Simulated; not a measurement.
# LiNbO3: a relaxation, part 2 of 3

The task: find the equilibrium cell of LiNbO3.

DFT r2SCAN, scalar-relativistic, plane waves, PAW. Earlier steps stand in the parts before.

## Step 3: Coarse relaxation

Input file input.yaml:

```yaml
crystal:
  lattice:
    - [2.6059990464, 1.5045742509, 4.78533]
    - [-2.6059990464, 1.5045742509, 4.78533]
    - [0.0, -3.0091485019, 4.78533]
  atoms:
    - { symbol: Li, position: [0.379, 0.379, 0.379] }
    - { symbol: Li, position: [0.621, 0.621, 0.621] }
    - { symbol: Nb, position: [0.1457, 0.1457, 0.1457] }
    - { symbol: Nb, position: [0.8543, 0.8543, 0.8543] }
    - { symbol: O, position: [0.546, 0.943, 0.225] }
    - { symbol: O, position: [0.225, 0.546, 0.943] }
    - { symbol: O, position: [0.943, 0.225, 0.546] }
    - { symbol: O, position: [0.454, 0.057, 0.775] }
    - { symbol: O, position: [0.775, 0.454, 0.057] }
    - { symbol: O, position: [0.057, 0.775, 0.454] }
basis:
  ecutwfc: 500
kpoints:
  mp_grid: { grid: [6, 6, 6] }
hamiltonian:
  xc: r2scan
scf:
  occupations: { method: gaussian, width: 0.1 }
output:
  forces: true
  stress: true
  eigenvalues: true
relax:
  adjacent_minimum: "off"
  f_tol: 0.05
  max_steps: 80
  cell: { stress_tol: 0.5 }
```

Command:

```console
$ dft run input.yaml --threads 2 --pin off --max-ram 5120MiB --backend cpu --events-out ev --progress --plain --runs-dir out
```

Standard output:

```text
Warning: RAYON_NUM_THREADS=2 ignored (pool sized by the plan → 2); use --threads N
Engine: dft, x86_64-unknown-linux-gnu
Pseudopotentials: kind: paw
Pseudopotential: Li, paw, valence charge 3, recommended cutoff 500 eV (meta_gga), Li.paw
Pseudopotential: Nb, paw, valence charge 13, recommended cutoff 500 eV (meta_gga), Nb.paw
Pseudopotential: O, paw, valence charge 6, recommended cutoff 500 eV (meta_gga), O.paw
Functional definition: r2SCAN
  parameter k0 = 0.174
  parameter k1 = 0.065
  parameter a1 = 4.9479
  exchange = r2scan_x(k0 = k0, k1 = k1, a1 = a1)
  correlation = r2scan_c
Crystal: 10 atoms, lattice volume = 112.577 Å³
Basis set: ecut = 500 eV, 2873 PW (Γ), exchange–correlation on 180×180×180 points (64 copies of the dense FFT grid, shifted against one another)
Bands: 44, of which v1, the nominal top of the filled ones, is band 34 counted from 1 (33 counted from 0)
Symmetry: 6 space group operations
Space group: R-3 (ITA 148), of the structure as read, at distance tolerance 4.8e-5 Å
k-points: 40 of 216
Non-local potential: Li, projectors of the file, l = 0: 3, l = 1: 2, l = 2: 1
Non-local potential: Nb, projectors of the file, l = 0: 3, l = 1: 2, l = 2: 2, l = 3: 1
Non-local potential: O, projectors of the file, l = 0: 2, l = 1: 2, l = 2: 1
PAW form: soft (Blöchl's): semilocal exchange-correlation on the pseudo side does not see the compensation charge
PAW frozen core: Nb, regenerated for the run's functional (the file was generated under x = pbe(κ = 0.804, μ = 0.2195149727645171), c = pbe(β = 0.06672455060314922))
PAW frozen core: O, regenerated for the run's functional (the file was generated under x = pbe(κ = 0.804, μ = 0.2195149727645171), c = pbe(β = 0.06672455060314922))
PAW one-centre angular grid: Li, 302 points (default); XC on 327 of its mesh's 2665 points in the sphere
PAW one-centre angular grid: Nb, 590 points (default); XC on 160 Gauss nodes
PAW one-centre angular grid: O, 302 points (default); XC on 160 Gauss nodes
Initial density: superposition of atomic densities (neutral atoms: chi_scale 0, normalization atom), corrected by the library's trained network
Initial wavefunctions: pseudopotential atomic-orbital guess
Functional: x = r2scan, c = r2scan; τ floored in thin density (d = 2e-4 eV/Å³)
SCF iter   1: F=—  HF=-12960.618105 eV  |F-HF|=—  |Δ(HF+E_count)|=         —  Δρ=1.53e-2  dr2=3.99e-1  dr2_τ=5.78e-1  ethr=1.77e-3  ⟨swp⟩=6.1  Hψ=6952  notcnv=0
preconditioner: auto → Resta (q_TF=auto, 2.508 Å⁻¹)  ε∞=4.7  [insulator: Δε(μ)=4.491 eV  Ē_g=12.591 eV  σ=0.100 eV  W_gap=1.00  n_scr=26 (ndim 8)  ℏωp=24.2 eV  f_vac=0.026  D(μ)=0.00/eV (n_scr^D=0)  ε∞_Penn≈4.7]
SCF iter   2: F=—  HF=-12960.675612 eV  |F-HF|=—  |Δ(HF+E_count)|=   5.75e-2  Δρ=7.52e-3  dr2=2.30e-2  dr2_τ=2.21e-2  ethr=5.86e-4  ⟨swp⟩=2.9  Hψ=3282  notcnv=0  defer=160
SCF iter   3: F=—  HF=-12960.674656 eV  |F-HF|=—  |Δ(HF+E_count)|=   9.55e-4  Δρ=3.02e-3  dr2=5.99e-3  dr2_τ=5.88e-4  ethr=3.39e-5  ⟨swp⟩=2.0  Hψ=2560  notcnv=0  defer=160
SCF iter   4: F=—  HF=-12960.674667 eV  |F-HF|=—  |Δ(HF+E_count)|=   1.03e-5  Δρ=1.39e-3  dr2=1.16e-3  dr2_τ=1.10e-4  ethr=8.81e-6  ⟨swp⟩=1.0  Hψ=1600  notcnv=0  defer=160
SCF iter   5: F=—  HF=-12960.674693 eV  |F-HF|=—  |Δ(HF+E_count)|=   2.61e-5  Δρ=3.09e-4  dr2=9.72e-5  dr2_τ=4.37e-6  ethr=1.71e-6  ⟨swp⟩=2.3  Hψ=2821  notcnv=0  defer=160
SCF iter   6: F=—  HF=-12960.674882 eV  |F-HF|=—  |Δ(HF+E_count)|=   1.89e-4  Δρ=4.23e-5  dr2=1.22e-6  dr2_τ=2.48e-7  ethr=1.43e-7  ⟨swp⟩=2.7  Hψ=2903  notcnv=0  defer=160
SCF iter   7: F=-12960.674882 eV  HF=-12960.674882 eV  |F-HF|=6.71e-9  |Δ(HF+E_count)|=   1.55e-7  Δρ=7.19e-6  dr2=4.66e-8  dr2_τ=2.12e-9  ethr=1.47e-10  ⟨swp⟩=10.5  Hψ=8362  notcnv=0
SCF 1 converged in 7 iterations: F = -12960.674882 eV  dr2 = 4.66e-8
relax step   1: F+E_penalty+E_count = -12960.67488231 eV  Δ(F+E_penalty+E_count) = +0.000e0 eV  max|allowed force component| = 7.061e-1 eV/Å  Δτ_max = 0.0000 Å  P = +1.975 GPa  Ω = 112.577 Å³  (7 SCF iters, dr2 threshold 1.00e-7 eV, accepted)
Crystal: 10 atoms, lattice volume = 110.543 Å³
Basis set: ecut = 500 eV, 2825 PW (Γ), exchange–correlation on 180×180×180 points (64 copies of the dense FFT grid, shifted against one another)
Initial density: handed on by an earlier stage of this run
Initial wavefunctions: those handed on with the density
iter 1 solved again at ethr=2.04e-4 eV; its pass at ethr=3.10e-3 eV (dr2=1.38e-1 eV) is discarded
SCF iter   1: F=—  HF=-12961.111010 eV  |F-HF|=—  |Δ(HF+E_count)|=         —  Δρ=1.34e-2  dr2=1.39e-1  dr2_τ=2.96e0  ethr=2.04e-4  ⟨swp⟩=1.0  Hψ=7787  notcnv=0
preconditioner: auto → Resta (q_TF=auto, 2.516 Å⁻¹)  ε∞=5.0  [insulator: Δε(μ)=4.227 eV  Ē_g=12.227 eV  σ=0.100 eV  W_gap=1.00  n_scr=26 (ndim 8)  ℏωp=24.5 eV  f_vac=0.019  D(μ)=0.00/eV (n_scr^D=0)  ε∞_Penn≈5.0]
SCF iter   2: F=—  HF=-12960.934267 eV  |F-HF|=—  |Δ(HF+E_count)|=   1.77e-1  Δρ=7.25e-3  dr2=4.28e-2  dr2_τ=4.73e-3  ethr=2.04e-4  ⟨swp⟩=2.0  Hψ=3262  notcnv=0
SCF iter   3: F=—  HF=-12960.935315 eV  |F-HF|=—  |Δ(HF+E_count)|=   1.05e-3  Δρ=1.65e-3  dr2=3.98e-3  dr2_τ=7.13e-4  ethr=6.29e-5  ⟨swp⟩=2.0  Hψ=2507  notcnv=0
SCF iter   4: F=—  HF=-12960.935306 eV  |F-HF|=—  |Δ(HF+E_count)|=   9.23e-6  Δρ=7.97e-4  dr2=7.58e-4  dr2_τ=7.48e-5  ethr=5.86e-6  ⟨swp⟩=2.9  Hψ=3149  notcnv=0
SCF iter   5: F=—  HF=-12960.935582 eV  |F-HF|=—  |Δ(HF+E_count)|=   2.77e-4  Δρ=3.76e-4  dr2=1.85e-4  dr2_τ=1.73e-5  ethr=1.11e-6  ⟨swp⟩=2.0  Hψ=2483  notcnv=0
SCF iter   6: F=—  HF=-12960.935574 eV  |F-HF|=—  |Δ(HF+E_count)|=   8.81e-6  Δρ=8.20e-5  dr2=1.10e-5  dr2_τ=8.57e-7  ethr=2.72e-7  ⟨swp⟩=2.7  Hψ=2797  notcnv=0
SCF iter   7: F=-12960.935576 eV  HF=-12960.935576 eV  |F-HF|=1.67e-7  |Δ(HF+E_count)|=   1.91e-6  Δρ=1.69e-5  dr2=2.87e-7  dr2_τ=2.54e-8  ethr=1.47e-9  ⟨swp⟩=4.4  Hψ=7767  notcnv=0
SCF 2 converged in 7 iterations: F = -12960.935576 eV  dr2 = 2.87e-7
relax step   2: F+E_penalty+E_count = -12960.93557570 eV  Δ(F+E_penalty+E_count) = -2.607e-1 eV  max|allowed force component| = 6.985e-1 eV/Å  Δτ_max = 0.1012 Å  P = -0.064 GPa  Ω = 110.543 Å³  energy of the carried Pulay correction = +1.081e-3 eV  (7 SCF iters, dr2 threshold 1.00e-6 eV, accepted)
Crystal: 10 atoms, lattice volume = 111.456 Å³
Basis set: ecut = 500 eV, 2849 PW (Γ), exchange–correlation on 180×180×180 points (64 copies of the dense FFT grid, shifted against one another)
iter 1 solved again at ethr=1.48e-5 eV; its pass at ethr=3.10e-3 eV (dr2=1.01e-2 eV) is discarded
SCF iter   1: F=—  HF=-12960.979136 eV  |F-HF|=—  |Δ(HF+E_count)|=         —  Δρ=3.22e-3  dr2=1.01e-2  dr2_τ=6.46e-2  ethr=1.48e-5  ⟨swp⟩=1.1  Hψ=7389  notcnv=0
preconditioner: auto → Resta (q_TF=auto, 2.513 Å⁻¹)  ε∞=4.9  [insulator: Δε(μ)=4.320 eV  Ē_g=12.290 eV  σ=0.100 eV  W_gap=1.00  n_scr=26 (ndim 8)  ℏωp=24.4 eV  f_vac=0.022  D(μ)=0.00/eV (n_scr^D=0)  ε∞_Penn≈4.9]
SCF iter   2: F=—  HF=-12960.997247 eV  |F-HF|=—  |Δ(HF+E_count)|=   1.81e-2  Δρ=1.85e-3  dr2=3.61e-3  dr2_τ=2.90e-4  ethr=1.48e-5  ⟨swp⟩=2.0  Hψ=3047  notcnv=0
SCF iter   3: F=—  HF=-12960.997495 eV  |F-HF|=—  |Δ(HF+E_count)|=   2.48e-4  Δρ=7.93e-4  dr2=7.33e-4  dr2_τ=1.55e-4  ethr=5.31e-6  ⟨swp⟩=2.0  Hψ=2454  notcnv=0
SCF iter   4: F=—  HF=-12960.997589 eV  |F-HF|=—  |Δ(HF+E_count)|=   9.35e-5  Δρ=2.66e-4  dr2=7.50e-5  dr2_τ=7.98e-6  ethr=1.08e-6  ⟨swp⟩=2.1  Hψ=2439  notcnv=0
SCF iter   5: F=—  HF=-12960.997612 eV  |F-HF|=—  |Δ(HF+E_count)|=   2.30e-5  Δρ=9.30e-5  dr2=1.12e-5  dr2_τ=1.34e-6  ethr=1.10e-7  ⟨swp⟩=2.0  Hψ=2941  notcnv=0
SCF iter   6: F=-12960.997613 eV  HF=-12960.997613 eV  |F-HF|=8.04e-8  |Δ(HF+E_count)|=   1.40e-6  Δρ=3.17e-5  dr2=9.60e-7  dr2_τ=6.24e-8  ethr=1.47e-9  ⟨swp⟩=3.0  Hψ=6868  notcnv=0
SCF 3 converged in 6 iterations: F = -12960.997613 eV  dr2 = 9.60e-7
relax step   3: F+E_penalty+E_count = -12960.99761332 eV  Δ(F+E_penalty+E_count) = -6.204e-2 eV  max|allowed force component| = 5.876e-1 eV/Å  Δτ_max = 0.0554 Å  P = -0.404 GPa  Ω = 111.456 Å³  energy of the carried Pulay correction = +5.933e-4 eV  (6 SCF iters, dr2 threshold 1.00e-6 eV, accepted)
[... 12 lines left out ...]
relax step   4: F+E_penalty+E_count = -12961.05764514 eV  Δ(F+E_penalty+E_count) = -6.003e-2 eV  max|allowed force component| = 3.439e-1 eV/Å  Δτ_max = 0.1048 Å  P = +0.244 GPa  Ω = 111.831 Å³  energy of the carried Pulay correction = +3.943e-4 eV  (7 SCF iters, dr2 threshold 1.00e-6 eV, accepted)
[... 11 lines left out ...]
relax step   5: F+E_penalty+E_count = -12961.08040932 eV  Δ(F+E_penalty+E_count) = -2.276e-2 eV  max|allowed force component| = 4.923e-2 eV/Å  Δτ_max = 0.0839 Å  P = -0.169 GPa  Ω = 111.543 Å³  energy of the carried Pulay correction = +5.469e-4 eV  (7 SCF iters, dr2 threshold 1.00e-6 eV, accepted)
[... 9 lines left out ...]
relax step   6: F+E_penalty+E_count = -12961.08199879 eV  Δ(F+E_penalty+E_count) = -1.589e-3 eV  max|allowed force component| = 2.787e-2 eV/Å  Δτ_max = 0.0102 Å  P = +0.120 GPa  Ω = 111.482 Å³  energy of the carried Pulay correction = +5.796e-4 eV  (5 SCF iters, dr2 threshold 6.39e-7 eV, accepted)
Initial wavefunctions: pseudopotential atomic-orbital guess (no wavefunctions were taken with the density)
iter 1 solved again at ethr=1.04e-7 eV; its pass at ethr=3.10e-3 eV (dr2=7.04e-5 eV) is discarded
SCF iter   1: F=—  HF=-12961.081212 eV  |F-HF|=—  |Δ(HF+E_count)|=         —  Δρ=3.86e-5  dr2=3.40e-7  dr2_τ=9.01e-7  ethr=1.04e-7  ⟨swp⟩=3.0  Hψ=11411  notcnv=0
preconditioner: auto → Resta (q_TF=auto, 2.513 Å⁻¹)  ε∞=4.9  [insulator: Δε(μ)=4.440 eV  Ē_g=12.369 eV  σ=0.100 eV  W_gap=1.00  n_scr=26 (ndim 8)  ℏωp=24.4 eV  f_vac=0.024  D(μ)=0.00/eV (n_scr^D=0)  ε∞_Penn≈4.9]
SCF iter   2: F=—  HF=-12961.081403 eV  |F-HF|=—  |Δ(HF+E_count)|=   1.91e-4  Δρ=2.10e-5  dr2=1.42e-7  dr2_τ=6.12e-8  ethr=5.01e-10  ⟨swp⟩=2.5  Hψ=2920  notcnv=0
SCF iter   3: F=—  HF=-12961.081403 eV  |F-HF|=—  |Δ(HF+E_count)|=   1.29e-7  Δρ=4.47e-6  dr2=2.41e-8  dr2_τ=3.10e-9  ethr=2.09e-10  ⟨swp⟩=2.0  Hψ=2987  notcnv=0
SCF iter   4: F=-12961.081403 eV  HF=-12961.081403 eV  |F-HF|=1.35e-10  |Δ(HF+E_count)|=   1.91e-9  Δρ=2.13e-6  dr2=4.38e-9  dr2_τ=7.13e-10  ethr=1.47e-11  ⟨swp⟩=6.0  Hψ=6194  notcnv=0
SCF 7 converged in 4 iterations: F = -12961.081403 eV  dr2 = 4.38e-9
relax step   7: F+E_penalty+E_count = -12961.08140291 eV  Δ(F+E_penalty+E_count) = +5.959e-4 eV  max|allowed force component| = 2.794e-2 eV/Å  Δτ_max = 0.0000 Å  P = +0.125 GPa  Ω = 111.482 Å³  stress off target by 1.27e-1 GPa  SCF on the basis re-selected at this cell (its energy is not comparable with the rows above)  (4 SCF iters)
basis re-selected at this cell: Δ(F+E_penalty+E_count) = +5.959e-4 eV, ΔP = +0.005 GPa vs the last step (what re-selecting the basis moved, of the pressure what is left beyond the Pulay correction that the steps carried, after the strain that the cell walked since its last selection, with what the two solves' SCF thresholds leave and, on support functions, any second-order correction that the steps lacked; it is no measure of the basis error at this ecutwfc). This SCF's stress stands 1.27e-1 GPa from its target on what of the cell is left free (relax.cell.stress_tol is 5.00e-1 GPa) and its largest allowed force component is 2.79e-2 eV/Å (relax.f_tol is 5.00e-2 eV/Å): within both
SCF converged after 4 iterations
Free energy (F): -12961.081403 eV
Harris-Foulkes:  -12961.081403 eV  (|F-HF|=1.35e-10)
Internal energy: -12961.081403 eV  (E = F + TS)
E sigma→0 (E₀):  -12961.081403 eV
Fermi energy:    8.294752 eV
--- Per-component energies (eV) ---
  E_band       = -629.146057
  E_kinetic    = 1891.340691
  E_local      = -4718.556119  (includes V_loc(G=0)·N_el)
  E_nonlocal   = 445.398326
  E_hartree    = 1643.508263
  E_xc         = -804.183167
  E_vxc        = -1142.785316  (∫ρ·V_xc dr)
  E_paw        = -7180.067021  (= ΣΔE_a)
  E_vpaw       = -464.709377  (= ΣTr[D̂ρ^β])
  E_aug_tail   = 0.005949  (compensation charges beyond the density's cutoff)
  E_vtau       = 73.142215  (kinetic-family band-sum trace: ∫τ·v_τ [+ j·A + Jᵃ·Aᵃ] dr)
  E_ewald      = -4237.951817
  E_core_change = -0.576507  (= ΣΔE_core)
  E_smearing   = -0.000000  (= −TS)
  E_closure    = -0.000000  (closes the sum)
  Σ components = -12961.081403   (vs F -12961.081403, Δ=0.00e0)
--- Forces (eV/Å), atoms counted from 1 ---
  atom   1  Li    -0.00000000    -0.00000000     0.01007146
  atom   2  Li     0.00000000     0.00000000    -0.01007146
  atom   3  Nb     0.00000000     0.00000000    -0.02064331
  atom   4  Nb    -0.00000000    -0.00000000     0.02064331
  atom   5  O      0.01331122    -0.01487460     0.02793883
  atom   6  O      0.00622617     0.01896516     0.02793883
  atom   7  O     -0.01953740    -0.00409056     0.02793883
  atom   8  O     -0.01331122     0.01487460    -0.02793883
  atom   9  O     -0.00622617    -0.01896516    -0.02793883
  atom  10  O      0.01953740     0.00409056    -0.02793883
  max |Σ_I F_I| component: 6.94e-18 eV/Å
--- Stress (GPa, compression-positive) ---
        0.127379      -0.000002      -0.000000
        0.000002       0.127379       0.000000
       -0.000000       0.000000       0.121019
  P = ⅓ Tr σ = 0.1253 GPa (1.253 kbar)
--- Band table (eV; the first three rows and the last of 40) ---
  k-point 0: bands = ["-49.5780", "-49.4894", "-37.5904", "-37.5810", "-25.3573", "-25.3573", "-25.0370", "-24.8644", "-24.8644", "-24.8449", "-11.7541", "-10.8067", "-10.8067", "-10.2550", "-10.2529", "-10.2529", "1.9057", "2.6341", "2.6341", "2.7486", "2.7486", "3.1363", "3.2175", "3.2175", "4.1713", "4.3992", "4.3992", "4.8647", "5.5539", "5.5539", "5.5861", "5.7378", "5.8562", "5.8562", "10.9627", "11.2471", "11.4402", "11.4402", "11.6592", "11.6592", "13.9407", "14.8749", "14.8749", "15.3959"]
  k-point 1: bands = ["-49.5729", "-49.4947", "-37.5898", "-37.5815", "-25.3700", "-25.3411", "-25.0190", "-24.9228", "-24.8560", "-24.8182", "-11.6606", "-10.8657", "-10.8190", "-10.3629", "-10.2832", "-10.1277", "2.0040", "2.2525", "2.3547", "2.6156", "2.9533", "3.2497", "3.2847", "3.5127", "3.8093", "4.4565", "4.8635", "5.1222", "5.2596", "5.3649", "5.6711", "5.7443", "5.8079", "5.8956", "10.8844", "11.0513", "11.4404", "11.5560", "11.6625", "11.7252", "14.2492", "14.7477", "14.8351", "15.3909"]
  k-point 2: bands = ["-49.5595", "-49.5082", "-37.5884", "-37.5829", "-25.3930", "-25.3004", "-25.0044", "-24.9767", "-24.8461", "-24.8098", "-11.4259", "-10.9920", "-10.8395", "-10.4735", "-10.3442", "-10.0271", "1.9328", "2.0606", "2.2258", "2.5166", "2.6120", "3.3457", "3.6406", "3.8143", "3.9039", "4.2966", "4.8488", "5.1644", "5.3600", "5.4989", "5.5799", "5.7421", "5.8267", "5.9132", "10.7199", "10.7295", "11.3631", "11.5090", "11.8259", "11.9462", "14.1968", "14.6487", "15.2139", "15.4284"]
  k-point 39: bands = ["-49.5777", "-49.4897", "-37.5904", "-37.5810", "-25.3593", "-25.3593", "-25.0486", "-24.8629", "-24.8629", "-24.8359", "-11.5346", "-10.7900", "-10.7900", "-10.5106", "-10.2605", "-10.2605", "2.3498", "2.3498", "2.7997", "2.8206", "2.9336", "2.9336", "3.4677", "3.4677", "4.0984", "4.1205", "4.1205", "4.2662", "5.2786", "5.6862", "5.7349", "5.7349", "5.7552", "5.7552", "10.8895", "11.4566", "11.4566", "11.5569", "11.6871", "11.6871", "14.8758", "14.8758", "15.2887", "15.2887"]
--- Relaxed structure (6 steps of the walk, 6 accepted, 1 SCFs on fresh bases) ---
  F+E_penalty+E_count = -12961.08140291 eV   max|allowed force component| = 2.794e-2 eV/Å   (the final SCF, on the basis selected at the relaxed cell)
  cell:  # Å, volume = 111.4819 Å³
    - [2.6047196009167366, 1.5038355627362516, 4.7434239792771065]
    - [-2.6047196009167366, 1.5038355627362516, 4.7434239792771065]
    - [6.0231547978169665e-19, -3.0076711255220663, 4.743423979261393]
  atoms:
    - { symbol: Li, position: [0.35636294036091637, 0.35636294036091637, 0.3563629403609163] }
    - { symbol: Li, position: [0.6436370596390835, 0.6436370596390835, 0.6436370596390834] }
    - { symbol: Nb, position: [0.14392944700828883, 0.14392944700828883, 0.1439294470082888] }
    - { symbol: Nb, position: [0.8560705529917113, 0.8560705529917113, 0.856070552991711] }
    - { symbol: O, position: [0.5614241707403917, 0.9565417660313003, 0.21500436486558017] }
    - { symbol: O, position: [0.21500436486558028, 0.5614241707403917, 0.9565417660313003] }
    - { symbol: O, position: [0.9565417660313003, 0.21500436486558022, 0.5614241707403915] }
    - { symbol: O, position: [0.43857582925960853, 0.043458233968699744, 0.7849956351344198] }
    - { symbol: O, position: [0.7849956351344198, 0.4385758292596085, 0.04345823396869963] }
    - { symbol: O, position: [0.04345823396869963, 0.7849956351344198, 0.43857582925960836] }
```

Run time: 68 s. Hardware: 2 threads of AMD EPYC 7R43 (Zen 3), shared host; peak memory 0.97 GiB.

Relaxation path:

| step | energy from step 1 (eV/cell) | largest force component (eV/Å) | pressure (GPa) | volume (Å³) |
| --- | --- | --- | --- | --- |
| 1 | 0.0000 | 0.7061 | 1.98 | 112.58 |
| 2 | -0.2607 | 0.6985 | -0.06 | 110.54 |
| 3 | -0.3227 | 0.5876 | -0.40 | 111.46 |
| 4 | -0.3828 | 0.3439 | 0.24 | 111.83 |
| 5 | -0.4055 | 0.0492 | -0.17 | 111.54 |
| 6 | -0.4071 | 0.0279 | 0.12 | 111.48 |
| 7 | -0.4065 | 0.0279 | 0.13 | 111.48 |

Step 1 is the start. Step 7 repeats the geometry before it on a plane-wave basis chosen anew for that cell, so its energy need not be comparable with the rows above.

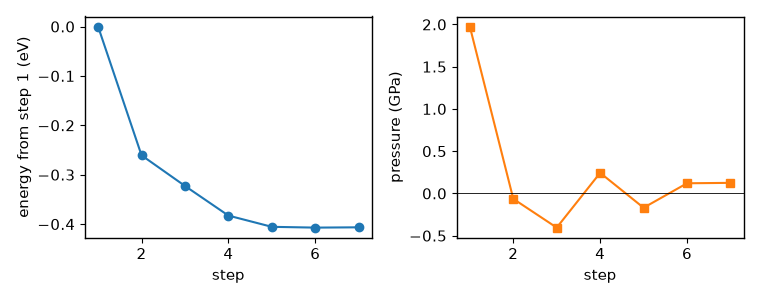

Energy and pressure along the relaxation.

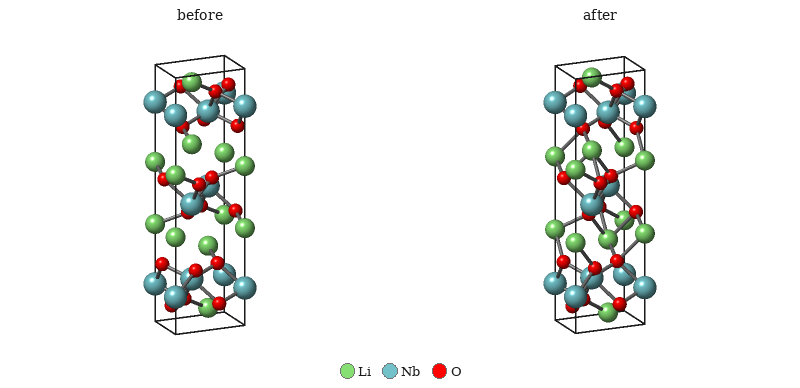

The structure before (left) and after (right) the relaxation, drawn at the same scale.

Lengths and angles in the start's conventional setting:

|  | before | after | change |
| --- | --- | --- | --- |
| a (Å) | 5.212 | 5.209 | 0.0 % |
| b (Å) | 5.212 | 5.209 | 0.0 % |
| c (Å) | 14.356 | 14.230 | -0.9 % |
| volume (Å³/atom) | 11.26 | 11.15 | -1.0 % |
| shortest distance (Å) | 1.919 | 1.884 | -1.8 % |
| space group (0.01 Å) | R-3 | R-3 | same |

The run keeps the 6 symmetry operations of the start, so it could not have lowered the symmetry.

(Continued in part 3 of 3.)
